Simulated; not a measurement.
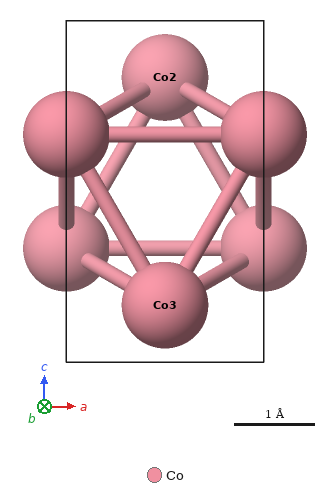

**Figure 1.** The structure (ball-and-stick view of the cell of the calculation, along the b axis; atoms are numbered from 1 in the order of the input). An atom can appear more than once, as a periodic image. Near neighbours in the periodic cell (some may lie outside the picture): Co has 12 Co at 2.48 to 2.49 Å.

**Run report: Co, single-point calculation**

The run: single-point calculation of Co (4 atoms in the cell). Method and program: DFT PBE, scalar-relativistic, plane waves, PAW, spin-polarised.

The structure derives from a Materials Project entry. It belongs to a series of runs on one base structure; here: the relaxed cell repeated 2 times. Figures and captions count atoms from 1; the log counts them from 0 in places.

**Input file**
```yaml
crystal:
  lattice:
    - [-2.4921449474, 0.0, 0.0]
    - [0.0, 0.0, -4.0337443907]
    - [0.0, -4.3165216687, 0.0]
  atoms:
    - { symbol: Co, position: [0.0, 0.75000195, 0.3333333333], spin: 1.84 }
    - { symbol: Co, position: [0.5, 0.75000195, 0.8333333333], spin: 1.84 }
    - { symbol: Co, position: [0.5, 0.24999805, 0.1666666667], spin: 1.84 }
    - { symbol: Co, position: [0.0, 0.24999805, 0.6666666667], spin: 1.84 }
basis:
  ecutwfc: 420
kpoints:
  mp_grid: { grid: [14, 8, 8] }
hamiltonian:
  xc: pbe
scf:
  occupations: { method: gaussian, width: 0.15 }
output:
  forces: true
  stress: true
  eigenvalues: true
  populations: true
magnetization:
  spin_polarized: true
```

Run as:
```bash
dft run input.yaml --threads 1 --pin off --max-ram 2560MiB --backend cpu --events-out ev --progress --plain --runs-dir out
```

**Output**
```
Warning: the atoms were moved onto the symmetric positions of the space group found under crystal.symmetry.tolerance 1.0e-5 (fractional; no operation is sought that the atoms, as they stand in a round, miss by more than twice it, and no atom is moved by as much as it), and the run uses the moved positions. Before a round's move an operation carried an atom to 1.57e-5 Å from where it should land, the largest such distance. Atom 0 (counting from 0) moved farthest, by 7.87e-6 Å; the longest move in fractions of the cell, of whichever atom, is 0.19 of the tolerance, in 1 round. To run the atoms as typed, lower crystal.symmetry.tolerance until the operations that they miss are no longer found, or set crystal.symmetry.detect: false (a key that needs symmetry detection or time reversal refuses this as the deck is read). The positions used, in the order of the run's atom list: position: [0.0, 0.75, 0.3333333333]; position: [0.5, 0.75, 0.8333333333]; position: [0.5, 0.25, 0.1666666667]; position: [0.0, 0.25, 0.6666666667];
Engine: dft, aarch64-unknown-linux-gnu
Pseudopotentials: kind: paw
Pseudopotential: Co, paw, valence charge 17, recommended cutoff 420 eV (normal), Co.paw
Functional definition: PBE
  parameter kappa = 0.804
  parameter beta = 0.06672455060314922
  exchange = pbe_x(kappa = kappa, mu = beta*pi^2/3)
  correlation = pbe_c(beta = beta)
Crystal: 4 atoms, lattice volume = 43.393 Å³
Basis set: ecut = 420 eV, 831 PW (Γ), exchange–correlation on 36×54×60 points (8 copies of the dense FFT grid, shifted against one another)
Bands: 46, of which v1, the nominal top of the filled ones, is band 34 counted from 1 (33 counted from 0)
Symmetry: 16 space group operations
Space group: P63/mmc (ITA 194), of the structure as read, at distance tolerance 3.5e-5 Å
Magnetic group: BNS 194.263 (UNI 1493), of the structure as read, at distance tolerance 3.5e-5 Å
k-points: 200 of 896
Non-local potential: Co, projectors of the file, l = 0: 3, l = 1: 2, l = 2: 3, l = 3: 1
PAW form: soft (Blöchl's): semilocal exchange-correlation on the pseudo side does not see the compensation charge
PAW one-centre angular grid: Co, 590 points (default); XC on 64 Gauss nodes
Initial density: superposition of atomic densities (chi_scale 0.1, normalization cell)
Starting moments: Σ|m| = 7.36 μB on 4 of 4 sites
Initial wavefunctions: pseudopotential atomic-orbital guess
Functional: x = pbe(κ = 0.804, μ = 0.2195149727645171), c = pbe(β = 0.06672455060314922)
SCF iter   1: F=—  HF=-20503.383102 eV  |F-HF|=—  |Δ(HF+E_count)|=         —  Δρ=9.59e-2 (↑4.13e-2 ↓9.59e-2)  dr2=4.68e0  dr2_m=3.20e-1  M=6.824 μB ∫|m|=7.113 μB  β_m=0.30  ethr=3.10e-3  ⟨swp⟩=5.3  Hψ=58139  notcnv=0  defer=384
Mixer restart at iter 1: flushing history
preconditioner: auto → Kerker (q_TF=auto, 2.940 Å⁻¹)  [metal: Δε(μ)=0.001 eV  Ē_g=8.912 eV  σ=0.150 eV  W_gap=0.00  n_scr=16 (ndim 8)  ℏωp=33.8 eV  f_vac=0.000  D(μ)=3.55/eV (n_scr^D=38)]
spin=Collinear: Kerker preconditioning applied to the charge; magnetization (m = ρ↑ − ρ↓) channel mixes plain (no charge-response kernel on spin).
SCF iter   2: F=—  HF=-20501.955286 eV  |F-HF|=—  |Δ(HF+E_count)|=    1.43e0  Δρ=4.14e-2 (↑1.68e-2 ↓4.14e-2)  dr2=3.15e-1  dr2_m=3.03e-1  M=6.884 μB ∫|m|=7.268 μB  β_m=0.36  ethr=3.10e-3  ⟨swp⟩=2.3  Hψ=30024  notcnv=0  defer=1718
SCF iter   3: F=—  HF=-20503.146027 eV  |F-HF|=—  |Δ(HF+E_count)|=    1.19e0  Δρ=2.11e-2 (↑2.11e-2 ↓1.01e-2)  dr2=3.07e-2  dr2_m=8.55e-2  M=6.761 μB ∫|m|=7.246 μB  β_m=0.55  ethr=4.63e-4  ⟨swp⟩=1.8  Hψ=21367  notcnv=0  defer=1718
SCF iter   4: F=—  HF=-20504.286079 eV  |F-HF|=—  |Δ(HF+E_count)|=    1.14e0  Δρ=1.59e-2 (↑1.59e-2 ↓9.42e-3)  dr2=1.46e-1  dr2_m=6.76e-3  M=6.595 μB ∫|m|=7.171 μB  β_m=0.78  ethr=4.52e-5  ⟨swp⟩=2.0  Hψ=35235  notcnv=0  defer=1719
SCF iter   5: F=—  HF=-20504.611711 eV  |F-HF|=—  |Δ(HF+E_count)|=   3.26e-1  Δρ=4.14e-3 (↑4.14e-3 ↓2.82e-3)  dr2=1.52e-2  dr2_m=3.73e-4  M=6.460 μB ∫|m|=7.094 μB  β_m=0.89  ethr=4.52e-5  ⟨swp⟩=2.0  Hψ=35710  notcnv=0  defer=1718
SCF iter   6: F=—  HF=-20504.624451 eV  |F-HF|=—  |Δ(HF+E_count)|=   1.27e-2  Δρ=3.83e-4 (↑3.83e-4 ↓3.11e-4)  dr2=1.60e-4  dr2_m=8.25e-6  M=6.428 μB ∫|m|=7.087 μB  β_m=0.94  ethr=2.24e-5  ⟨swp⟩=2.0  Hψ=26995  notcnv=0  defer=1718
SCF iter   7: F=—  HF=-20504.624515 eV  |F-HF|=—  |Δ(HF+E_count)|=   6.40e-5  Δρ=2.64e-4 (↑2.17e-4 ↓2.64e-4)  dr2=5.37e-5  dr2_m=8.48e-7  M=6.424 μB ∫|m|=7.087 μB  β_m=0.97  ethr=2.36e-7  ⟨swp⟩=2.0  Hψ=32251  notcnv=0  defer=1718
SCF iter   8: F=—  HF=-20504.624534 eV  |F-HF|=—  |Δ(HF+E_count)|=   1.90e-5  Δρ=5.46e-5 (↑5.03e-5 ↓5.46e-5)  dr2=2.65e-6  dr2_m=3.43e-8  M=6.425 μB ∫|m|=7.088 μB  β_m=0.99  ethr=7.89e-8  ⟨swp⟩=2.1  Hψ=25174  notcnv=0  defer=1718
SCF iter   9: F=—  HF=-20504.624535 eV  |F-HF|=—  |Δ(HF+E_count)|=   1.12e-6  Δρ=8.90e-6 (↑8.90e-6 ↓5.90e-6)  dr2=5.81e-8  dr2_m=1.42e-9  M=6.425 μB ∫|m|=7.088 μB  β_m=0.99  ethr=3.90e-9  ⟨swp⟩=2.1  Hψ=27064  notcnv=0  defer=1718
SCF iter  10: F=-20504.624535 eV  HF=-20504.624535 eV  |F-HF|=1.18e-8  |Δ(HF+E_count)|=   1.70e-8  Δρ=4.65e-6 (↑3.19e-6 ↓4.65e-6)  dr2=1.48e-8  dr2_m=2.86e-10  M=6.425 μB ∫|m|=7.088 μB  ethr=8.54e-11  ⟨swp⟩=6.7  Hψ=76484  notcnv=0
SCF 1 converged in 10 iterations: F = -20504.624535 eV  dr2 = 1.48e-8
  greatest PAW one-centre occupation: 1.001 electrons in one spin orbital (limit 2), on the Co atom at site 3 (counted from 0), in its partial waves of l = 1
```

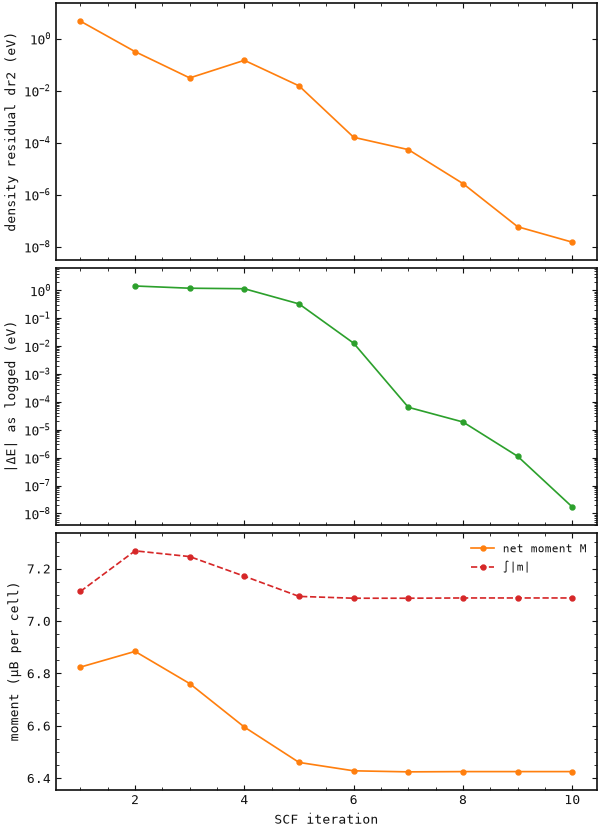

**Figure 2.** Convergence of the self-consistent field: density residual dr2, size of the energy change and magnetic moment against the SCF iteration. The residual comes down, with one marked jump up, by a factor of about 5, at step 4. The net moment goes from 6.8 to 6.4 μB per cell.

```
SCF converged after 10 iterations
Magnetization: 6.4252 μB (37.2126 up, 30.7874 down)
Absolute magnetization: 7.0900 μB (∫|ρ↑−ρ↓|, with the PAW one-centre terms)
Spin contamination: 0.1128 ħ² per cell (⟨S²⟩ above its minimum at these occupations)
Per-site moments (μB) at R_I (Å): [(1.682534228805133, 1.021971193215863), (1.682534228805133, 1.021971193215863), (1.6825342288051335, 1.021971193215863), (1.6825342288051337, 1.021971193215863)]
Free energy (F): -20504.624535 eV
Harris-Foulkes:  -20504.624535 eV  (|F-HF|=1.18e-8)
Internal energy: -20504.584251 eV  (E = F + TS)
E sigma→0 (E₀):  -20504.604393 eV
Entropy (-TS):   -0.040284 eV (-10.071 meV/atom)
Fermi energy:    18.700131 eV
--- Per-component energies (eV) ---
  E_band       = -975.394081
  E_kinetic    = 1814.614872
  E_local      = -11329.018109  (includes V_loc(G=0)·N_el)
  E_nonlocal   = 1816.432924
  E_hartree    = 4748.682726
  E_xc         = -636.067314
  E_vxc        = -820.809721  (∫ρ·V_xc dr)
  E_paw        = -6060.550098  (= ΣΔE_a)
  E_vpaw       = -1953.963071  (= ΣTr[D̂ρ^β])
  E_aug_tail   = 0.000321  (compensation charges beyond the density's cutoff)
  E_ewald      = -10858.679573
  E_smearing   = -0.040284  (= −TS)
  E_closure    = -0.000000  (closes the sum)
  Σ components = -20504.624535   (vs F -20504.624535, Δ=0.00e0)
--- Forces (eV/Å), atoms counted from 1 ---
  atom   1  Co     0.00000000    -0.00365491     0.00000000
  atom   2  Co     0.00000000    -0.00365491     0.00000000
  atom   3  Co    -0.00000000     0.00365491     0.00000000
  atom   4  Co    -0.00000000     0.00365491     0.00000000
  max |Σ_I F_I| component: 0.00e0 eV/Å
--- Stress (GPa, compression-positive) ---
        0.258636       0.000000       0.000000
        0.000000       0.298180       0.000000
        0.000000       0.000000      -0.051075
  P = ⅓ Tr σ = 0.1686 GPa (1.686 kbar)
--- Band table (eV; the first three rows and the last of 400) ---
  k-point 0 ↑: bands = ["-77.3664", "-77.3122", "-77.3094", "-77.2936", "-40.7648", "-40.7206", "-40.6697", "-40.6224", "-40.5544", "-40.5153", "-40.4822", "-40.4819", "-40.4773", "-40.4354", "-40.4344", "-40.4341", "9.6748", "13.5139", "13.9117", "13.9128", "14.2040", "15.9364", "16.0729", "16.0973", "16.0992", "16.1339", "16.1615", "16.4121", "16.4141", "16.5028", "16.7639", "16.7643", "17.8738", "17.8743", "18.0115", "18.0998", "18.1623", "18.5118", "19.9703", "21.9683", "24.9872", "28.2776", "28.9143", "31.3349", "32.5313", "33.3758"]
  k-point 1 ↑: bands = ["-77.3646", "-77.3150", "-77.3086", "-77.2936", "-40.7608", "-40.7114", "-40.6611", "-40.6315", "-40.5518", "-40.5086", "-40.4911", "-40.4849", "-40.4755", "-40.4437", "-40.4371", "-40.4356", "9.8124", "13.5980", "13.7411", "14.0208", "14.2628", "15.9225", "15.9626", "15.9825", "16.1621", "16.1875", "16.2312", "16.3827", "16.4605", "16.4695", "16.6896", "16.7232", "17.2792", "17.8920", "17.9351", "18.0772", "18.0961", "19.1653", "19.2727", "23.1072", "25.0097", "27.4416", "28.4375", "32.2880", "33.3933", "33.5896"]
  k-point 2 ↑: bands = ["-77.3594", "-77.3219", "-77.3062", "-77.2942", "-40.7490", "-40.6852", "-40.6534", "-40.6364", "-40.5442", "-40.5165", "-40.4935", "-40.4931", "-40.4706", "-40.4701", "-40.4421", "-40.4400", "10.2174", "13.3276", "13.8275", "14.1540", "14.4395", "15.6797", "15.7242", "16.0385", "16.2622", "16.2642", "16.2849", "16.3313", "16.3504", "16.4324", "16.6134", "16.6355", "16.8362", "17.7152", "17.8491", "17.9353", "18.0842", "18.1894", "20.3999", "24.8510", "25.0845", "25.9746", "27.9208", "34.1092", "34.2094", "35.1956"]
  k-point 199 ↓: bands = ["-75.2420", "-75.2420", "-75.2420", "-75.2420", "-38.7491", "-38.7491", "-38.7491", "-38.7491", "-38.5050", "-38.5050", "-38.5050", "-38.5050", "-38.5047", "-38.5047", "-38.5047", "-38.5047", "14.6807", "14.6807", "14.6807", "14.6807", "16.3011", "16.3011", "16.3011", "16.3011", "18.6533", "18.6533", "18.6533", "18.6533", "18.9087", "18.9087", "18.9087", "18.9087", "20.0113", "20.0113", "20.0113", "20.0113", "20.8756", "20.8756", "20.8756", "20.8756", "26.8281", "26.8281", "26.8281", "26.8281", "37.1078", "37.1078"]
--- Löwdin populations: 4 sites ---
  site symbol       q [e]    m [muB]
     0     Co     16.7809     1.6715
     1     Co     16.7809     1.6715
     2     Co     16.7809     1.6715
     3     Co     16.7809     1.6715
  spilling = 0.012888 (of n_electrons = 68.000000)
```

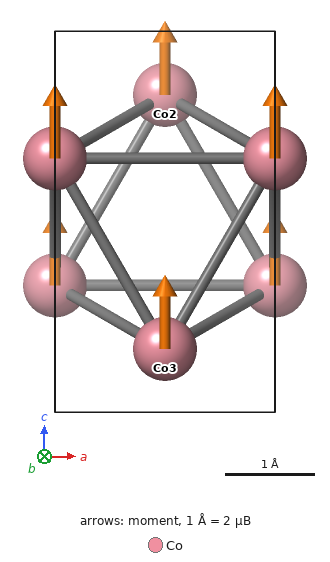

**Figure 3.** Magnetic moments of the sites as orange arrows (ball-and-stick view of the cell of the calculation, along the b axis; atoms are numbered from 1 in the order of the input); small moments hardly show. The run is collinear, so the axis drawn is arbitrary. Site moments: all 4 Co atoms (1.68 μB). They are counted near the atoms and needn't add up to the moment of the cell.

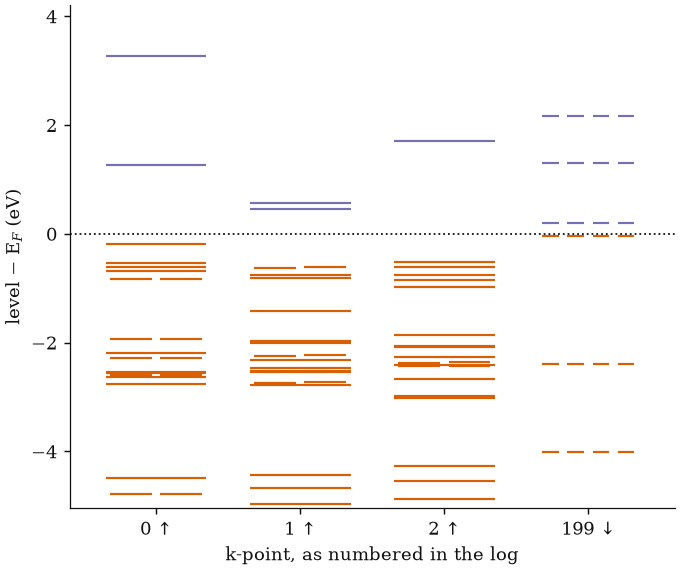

**Figure 4.** Kohn–Sham levels near the Fermi level (dotted) at the few k-points that the log prints; levels within 0.02 eV of each other stand side by side. The system is metallic on the full mesh.

**Key numbers**

- outcome: converged
- space group (tolerance 0.01 Å): P6₃/mmc (194)
- electrons treated: 68
- free energy: −20504.6245 eV
- Fermi energy: 18.700 eV
- gap on the k-point mesh: none (metallic)
- net moment of the cell: 6.43 μB
- integrated absolute moment: 7.09 μB
- pressure: 0.17 GPa
- largest force (length of the vector): 0.004 eV/Å
- hardware: 1 thread of Arm Neoverse V1, 16 GiB of memory available, shared host
- wall time: 80 s
- peak memory: 0.81 GiB

**Remarks**

The program warns: the structure was made exactly symmetric.
